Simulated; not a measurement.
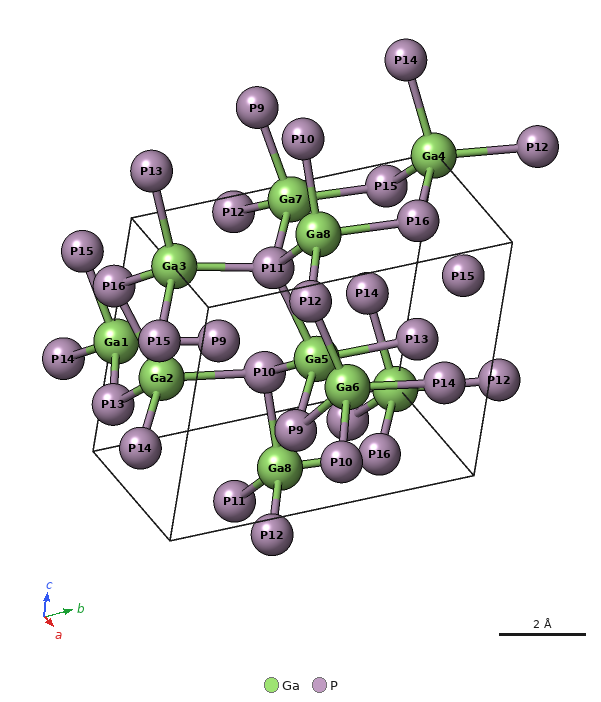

*The structure as given in the input (ball-and-stick view of the cell of the calculation, set on other vectors, seen slightly off an axis; bonded neighbours outside the cell are drawn too; atoms are numbered from 1 in the order of the input).*

**GaP: single-point calculation**

System: GaP (P1, 16 atoms in the cell).
Method: DFT, PBE, plane waves, PAW, no spin polarisation.

The structure derives from an entry of the Crystallography Open Database. Figures and captions count atoms from 1; the log counts them from 0 in places.

The input:
```yaml
crystal:
  lattice:
    - [-5.5050736241, 0.0, 5.5050736241]
    - [-5.5050736241, -5.5050736241, 0.0]
    - [0.0, -5.5050736241, 5.5050736241]
  atoms:
    - { symbol: Ga, position: [0.0097227684, 0.486256104, 0.4779397889] }
    - { symbol: Ga, position: [0.0335293459, 0.9563518633, 0.5011484762] }
    - { symbol: Ga, position: [0.0149685124, 0.4964458048, 0.983238142] }
    - { symbol: Ga, position: [0.9916056201, 0.9988006883, 0.9954187232] }
    - { symbol: Ga, position: [0.5425628012, 0.4671097378, 0.45158008] }
    - { symbol: Ga, position: [0.526116247, 0.9915369625, 0.5036827327] }
    - { symbol: Ga, position: [0.5179289812, 0.4819949398, 0.953102846] }
    - { symbol: Ga, position: [0.48327522, 0.99759549, 0.9956275624] }
    - { symbol: P, position: [0.3934982027, 0.3621169905, 0.3302534292] }
    - { symbol: P, position: [0.4260689202, 0.8467786897, 0.3600976258] }
    - { symbol: P, position: [0.3818277087, 0.3672200739, 0.8379037504] }
    - { symbol: P, position: [0.3821205818, 0.8627769299, 0.8739627851] }
    - { symbol: P, position: [0.9226975213, 0.3258762735, 0.3691877531] }
    - { symbol: P, position: [0.8890573439, 0.8678376623, 0.3769765439] }
    - { symbol: P, position: [0.8844765566, 0.3723303723, 0.8487679745] }
    - { symbol: P, position: [0.8606681957, 0.8691737925, 0.8921066991] }
basis:
  ecutwfc: "550 eV"
kpoints:
  mp_grid: { grid: [4, 4, 4] }
hamiltonian:
  xc: pbe
scf:
  occupations: { method: fermi_dirac, width: 0.0259 }
  eigensolver: { kind: davidson }
output:
  forces: true
  eigenvalues: true
  stress: true
```

Launch command:
```bash
dft run input.yaml --threads 4 --pin off --max-ram 9216MiB --backend cpu --events-out ev --progress --plain --runs-dir out
```

What the program printed:
```
Engine: dft, x86_64-unknown-linux-gnu
Pseudopotentials: kind: paw
Pseudopotential: Ga, paw, valence charge 13, recommended cutoff 420 eV (normal), Ga.paw
Pseudopotential: P, paw, valence charge 5, recommended cutoff 420 eV (normal), P.paw
Functional definition: PBE
  parameter kappa = 0.804
  parameter beta = 0.06672455060314922
  exchange = pbe_x(kappa = kappa, mu = beta*pi^2/3)
  correlation = pbe_c(beta = beta)
Crystal: 16 atoms, lattice volume = 333.672 Å³
Basis set: ecut = 550 eV, 9841 PW (Γ), exchange–correlation on 120×120×120 points (8 copies of the dense FFT grid, shifted against one another)
Bands: 88, of which v1, the nominal top of the filled ones, is band 72 counted from 1 (71 counted from 0)
Symmetry: 1 space group operations
Space group: P1 (ITA 1), of the structure as read, at distance tolerance 6.9e-5 Å
k-points: 36 of 64 (time reversal used)
Non-local potential: Ga, projectors of the file, l = 0: 2, l = 1: 2, l = 2: 3, l = 3: 1
Non-local potential: P, projectors of the file, l = 0: 2, l = 1: 2, l = 2: 2
PAW form: soft (Blöchl's): semilocal exchange-correlation on the pseudo side does not see the compensation charge
PAW one-centre angular grid: Ga, 590 points (default); XC on 64 Gauss nodes
PAW one-centre angular grid: P, 110 points (default); XC on 64 Gauss nodes
Initial density: superposition of atomic densities (neutral atoms: chi_scale 0, normalization atom), corrected by the library's trained network
Initial wavefunctions: pseudopotential atomic-orbital guess
Functional: x = pbe(κ = 0.804, μ = 0.2195149727645171), c = pbe(β = 0.06672455060314922)
SCF iter   1: F=—  HF=-36315.556101 eV  |F-HF|=—  |Δ(HF+E_count)|=         —  Δρ=1.19e-3  dr2=7.13e-3  ethr=1.77e-3  ⟨swp⟩=15.1  Hψ=14229  notcnv=10
preconditioner: auto → Resta (q_TF=auto, 2.372 Å⁻¹)  ε∞=4.2  [insulator: Δε(μ)=1.240 eV  Ē_g=13.737 eV  σ=0.026 eV  W_gap=1.00  n_scr=64 (ndim 8)  ℏωp=24.4 eV  f_vac=0.012  D(μ)=0.00/eV (n_scr^D=0)  ε∞_Penn≈4.2]
SCF iter   2: F=—  HF=-36315.559537 eV  |F-HF|=—  |Δ(HF+E_count)|=   3.44e-3  Δρ=6.60e-4  dr2=2.02e-3  ethr=4.95e-6  ⟨swp⟩=7.2  Hψ=11059  notcnv=0  defer=113
iter 3 solved again at ethr=1.11e-7 eV; its pass at ethr=1.40e-6 eV (dr2=1.60e-4 eV) is discarded
SCF iter   3: F=—  HF=-36315.559890 eV  |F-HF|=—  |Δ(HF+E_count)|=   3.53e-4  Δρ=2.19e-4  dr2=1.97e-4  ethr=1.11e-7  ⟨swp⟩=4.1  Hψ=15205  notcnv=0  defer=5
automatic band count: iteration 3 solves 87 bands in place of 88: the levels show a gap, and the empty bands left out lie too high to hold charge; the band table lists the bands solved (type scf.n_extra_bands for more)
eigensolver tolerance schedule calibrated: the retry pair's looser diagonalisation under-reported the residual by θ = 0.19 (0.17/decade); ethr = c·dr2/N_el runs at the constant in force after the calibration composes with the one it found (an armed cap, an earlier calibration), c = 3.4e-2
SCF iter   4: F=—  HF=-36315.559892 eV  |F-HF|=—  |Δ(HF+E_count)|=   1.59e-6  Δρ=9.60e-5  dr2=3.64e-5  ethr=4.60e-8  ⟨swp⟩=4.1  Hψ=9939  notcnv=0  defer=3
SCF iter   5: F=—  HF=-36315.559922 eV  |F-HF|=—  |Δ(HF+E_count)|=   3.08e-5  Δρ=3.27e-5  dr2=5.21e-6  ethr=8.51e-9  ⟨swp⟩=4.0  Hψ=9633  notcnv=0  defer=1
SCF iter   6: F=—  HF=-36315.559932 eV  |F-HF|=—  |Δ(HF+E_count)|=   9.16e-6  Δρ=8.46e-6  dr2=2.43e-7  ethr=1.22e-9  ⟨swp⟩=4.0  Hψ=8382  notcnv=0  defer=1
SCF iter   7: F=-36315.559932 eV  HF=-36315.559932 eV  |F-HF|=2.03e-9  |Δ(HF+E_count)|=   5.07e-7  Δρ=2.59e-6  dr2=2.24e-8  ethr=5.66e-11  ⟨swp⟩=4.0  Hψ=9467  notcnv=0
SCF 1 converged in 7 iterations: F = -36315.559932 eV  dr2 = 2.24e-8
  Residual-converged pass: ⟨swp⟩=2.4  Hψ=5546  notcnv=0  max |occ|·‖R‖ = 6.6e-6 eV (tolerance 6.7e-6 eV)  dr2=2.24e-8  dr2_onsite=2.41e-8  max |Δocc| = 4.6e-16
  greatest PAW one-centre occupation: 0.994 electrons in one spin orbital (limit 2), on the Ga atom at site 4 (counted from 0), in its partial waves of l = 2
SCF converged after 7 iterations
Free energy (F): -36315.559932 eV
Harris-Foulkes:  -36315.559932 eV  (|F-HF|=2.03e-9)
Internal energy: -36315.559932 eV  (E = F + TS)
E sigma→0 (E₀):  -36315.559932 eV
Fermi energy:    7.478727 eV
--- Per-component energies (eV) ---
  E_band       = -510.427933
  E_kinetic    = 1481.213686
  E_local      = -17756.700180  (includes V_loc(G=0)·N_el)
  E_nonlocal   = 3673.265703
  E_hartree    = 8198.341704
  E_xc         = -1041.669611
  E_vxc        = -946.148694  (∫ρ·V_xc dr)
  E_paw        = -20470.266523  (= ΣΔE_a)
  E_vpaw       = -3358.742403  (= ΣTr[D̂ρ^β])
  E_aug_tail   = 0.000029  (compensation charges beyond the density's cutoff)
  E_ewald      = -10399.744740
  E_smearing   = -0.000000  (= −TS)
  E_closure    = -0.000000  (closes the sum)
  Σ components = -36315.559932   (vs F -36315.559932, Δ=0.00e0)
--- Forces (eV/Å), atoms counted from 1 ---
  atom   1  Ga    -0.78325700    -0.33049572     0.51280931
  atom   2  Ga    -0.52514706    -0.40900561     1.28211187
  atom   3  Ga     0.69384831    -0.19314838    -0.13165240
  atom   4  Ga    -0.48264963    -0.00615859     0.62064438
  atom   5  Ga    -0.14639867    -0.45307517     0.06907805
  atom   6  Ga     0.51438322     0.11191351    -0.89051825
  atom   7  Ga    -0.15727151    -0.73010834     0.19261543
  atom   8  Ga    -0.48107135    -0.23413502     0.78203941
  atom   9  P      0.06381399    -0.44331472     0.39520802
  atom  10  P      0.89697965    -0.59164944    -0.23682337
  atom  11  P     -0.29589992     0.41360044    -0.14915962
  atom  12  P      0.87658025     0.44940677    -0.80804702
  atom  13  P      0.14955505     0.17173283    -1.60769882
  atom  14  P      0.20160782     1.25516603    -0.24637602
  atom  15  P     -0.20468027    -0.18995439     0.60421489
  atom  16  P     -0.32038899     1.17923034    -0.38845201
  max |Σ_I F_I| component: 6.14e-6 eV/Å
--- Stress (GPa, compression-positive) ---
        0.265408       0.861546      -0.810507
        0.861546      -0.067564      -0.571605
       -0.810507      -0.571605      -0.110575
  P = ⅓ Tr σ = 0.0291 GPa (0.291 kbar)
--- Band table (eV; the first three rows and the last of 36) ---
  k-point 0: bands = ["-7.9290", "-7.9243", "-7.9149", "-7.8996", "-7.8951", "-7.8762", "-7.8401", "-7.8226", "-7.8166", "-7.8093", "-7.7987", "-7.7958", "-7.7911", "-7.7843", "-7.7804", "-7.7769", "-7.7733", "-7.7633", "-7.7615", "-7.7580", "-7.7533", "-7.7478", "-7.7398", "-7.7382", "-7.7325", "-7.7266", "-7.7219", "-7.7183", "-7.7169", "-7.7142", "-7.7084", "-7.7030", "-7.6979", "-7.6857", "-7.6796", "-7.6760", "-7.6696", "-7.6602", "-7.6383", "-7.6297", "-5.5505", "-3.7493", "-3.6170", "-3.5084", "-3.4621", "-2.8345", "-2.7356", "-2.5983", "0.0174", "0.0766", "0.1057", "0.1627", "0.2555", "0.3743", "0.4602", "4.0675", "4.0840", "4.1392", "4.1779", "4.2102", "4.2679", "5.3716", "5.4782", "5.5382", "5.6546", "5.7220", "5.7807", "5.8380", "5.8565", "6.5754", "6.6810", "6.8619", "8.1066", "8.1338", "8.1551", "8.2103", "8.2366", "8.3005", "8.4615", "8.4839", "8.5278", "8.6701", "8.7831", "10.5764", "10.6112", "10.7474", "11.0980"]
  k-point 1: bands = ["-7.9244", "-7.9193", "-7.9101", "-7.9001", "-7.8925", "-7.8735", "-7.8430", "-7.8239", "-7.8144", "-7.8075", "-7.7973", "-7.7936", "-7.7888", "-7.7833", "-7.7792", "-7.7767", "-7.7721", "-7.7673", "-7.7623", "-7.7577", "-7.7528", "-7.7514", "-7.7411", "-7.7395", "-7.7324", "-7.7282", "-7.7229", "-7.7199", "-7.7176", "-7.7131", "-7.7092", "-7.7054", "-7.7002", "-7.6893", "-7.6810", "-7.6789", "-7.6707", "-7.6613", "-7.6388", "-7.6305", "-5.3605", "-4.0936", "-3.5809", "-3.4725", "-3.4330", "-3.0435", "-2.8948", "-2.7715", "0.1829", "0.2853", "0.3286", "0.4765", "0.5536", "0.6734", "1.1932", "3.6468", "3.7321", "3.7756", "4.2284", "4.2838", "4.3218", "4.6538", "4.7667", "4.8535", "5.1717", "5.2496", "5.3039", "5.4276", "5.7725", "5.8800", "6.4399", "6.5288", "8.3031", "8.3951", "8.5298", "8.5906", "8.8796", "9.0929", "9.1584", "9.3105", "9.5019", "9.5345", "9.7146", "10.8184", "10.9006", "11.0385", "11.1129"]
  k-point 2: bands = ["-7.9194", "-7.9115", "-7.9059", "-7.9010", "-7.8911", "-7.8684", "-7.8516", "-7.8230", "-7.8118", "-7.8067", "-7.7954", "-7.7906", "-7.7862", "-7.7818", "-7.7769", "-7.7732", "-7.7718", "-7.7713", "-7.7640", "-7.7630", "-7.7544", "-7.7503", "-7.7440", "-7.7404", "-7.7318", "-7.7292", "-7.7242", "-7.7224", "-7.7172", "-7.7127", "-7.7094", "-7.7077", "-7.7027", "-7.6936", "-7.6828", "-7.6817", "-7.6719", "-7.6624", "-7.6393", "-7.6313", "-4.8567", "-4.7876", "-3.4269", "-3.3630", "-3.3368", "-3.2549", "-3.1523", "-2.9799", "0.4042", "0.4817", "0.5863", "0.7818", "0.8647", "1.0055", "2.9285", "2.9727", "3.4300", "3.5317", "3.6612", "3.6687", "3.7706", "3.8898", "4.6405", "4.6983", "4.7378", "4.7641", "4.8321", "4.9986", "5.9591", "6.0547", "6.1659", "6.2342", "8.6127", "8.6410", "8.7765", "8.8312", "9.0362", "9.1302", "9.3630", "9.4756", "10.8904", "11.0496", "11.1613", "11.3255", "11.3606", "11.5674", "11.6581"]
  k-point 35: bands = ["-7.9226", "-7.9105", "-7.9039", "-7.8989", "-7.8831", "-7.8737", "-7.8445", "-7.8224", "-7.8174", "-7.8053", "-7.7990", "-7.7926", "-7.7858", "-7.7819", "-7.7786", "-7.7754", "-7.7715", "-7.7687", "-7.7598", "-7.7585", "-7.7559", "-7.7502", "-7.7390", "-7.7380", "-7.7358", "-7.7326", "-7.7271", "-7.7227", "-7.7196", "-7.7168", "-7.7127", "-7.7068", "-7.6995", "-7.6917", "-7.6829", "-7.6808", "-7.6725", "-7.6635", "-7.6398", "-7.6312", "-4.8411", "-4.7717", "-3.5332", "-3.3464", "-3.3121", "-3.2486", "-3.1631", "-3.0211", "0.5368", "0.6356", "0.7037", "0.7724", "0.9624", "1.0495", "2.7346", "2.7778", "3.2990", "3.4433", "3.4563", "3.5817", "3.5943", "3.7411", "4.7116", "4.7209", "4.7884", "4.9514", "4.9578", "5.0352", "6.0119", "6.0414", "6.1372", "6.3552", "8.6771", "8.7576", "8.9355", "8.9928", "9.1167", "9.2432", "9.3780", "9.4625", "10.9381", "11.1014", "11.2175", "11.2904", "11.4916", "11.5241", "11.6280"]
```

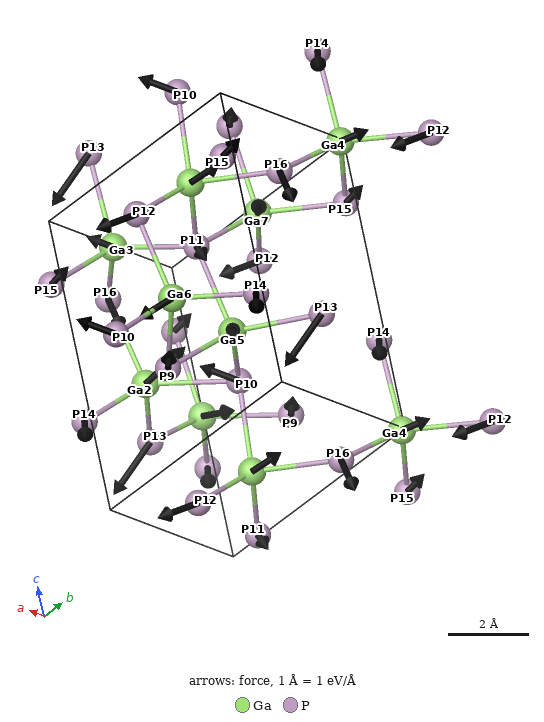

*Forces on the atoms as black arrows (ball-and-stick view of the cell of the calculation, set on other vectors, seen at an oblique angle; bonded neighbours outside the cell are drawn too; atoms are numbered from 1 in the order of the input).*

The largest act on P13 (1.62 eV/Å); Ga2 (1.44 eV/Å); P14 (1.29 eV/Å); P16 (1.28 eV/Å), among others. The geometry is not a stationary point of this energy.

Summary:

| quantity | value |
| --- | --- |
| outcome | converged |
| space group (tolerance 0.01 Å) | P1 (1) |
| electrons treated | 144 |
| free energy | −36315.5599 eV |
| Fermi energy | 7.479 eV |
| gap on the k-point mesh | 1.24 eV |
| pressure | 0.03 GPa |
| largest force (length of the vector) | 1.624 eV/Å |
| hardware | 4 threads of Intel Xeon @ 2.70GHz, 189 GiB of memory available, shared host |
| wall time | 93 s (CPU time 6 min) |
| peak memory | 1.8 GiB |

Notes:

Settings chosen away from the usual ones: basis.ecutwfc set to 550 eV (from 420); scf.eigensolver.kind set to davidson.
